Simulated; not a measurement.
# Heat capacity of ZrOs from its phonons

ZrOs, cubic, space group Pm3̄m (No. 221), a = 3.247 Å. The phonons behind the curve were computed with PBEsol by density-functional perturbation theory on 4 × 4 × 4 wavevectors (a plane-wave cutoff of 420 eV and 16 × 16 × 16 k-points), at the computed lattice constants.

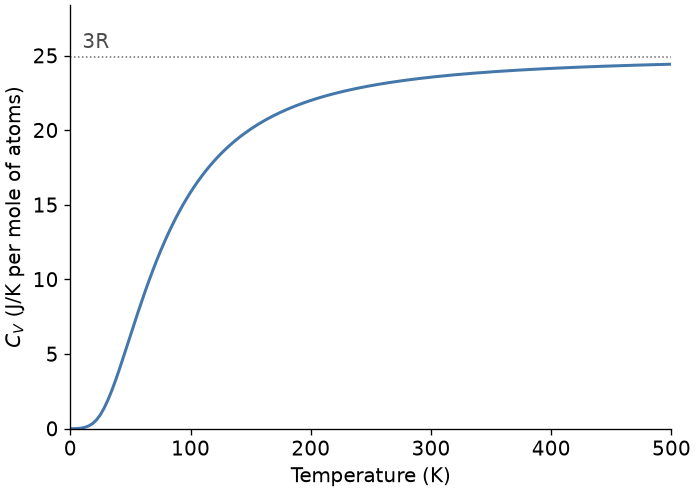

At 300 K the heat capacity is 23.6 J/K per mole of atoms, 94 % of the classical 3R = 24.9. Half of 3R is reached at 78 K and 90 % at 219 K. The highest phonon frequency is 296 cm⁻¹, which corresponds to 426 K: far below that temperature the stiffest modes are hardly excited. The calculation is harmonic and at constant volume, so a measured heat capacity at constant pressure lies somewhat higher at high temperature.

Measured cost: 16 min on 4 threads of Arm Neoverse N1, shared host (DFPT phonons, PBEsol, ZrOs, 2 atoms, k-mesh 16×16×16, cutoff 420 eV, q-mesh 4×4×4).
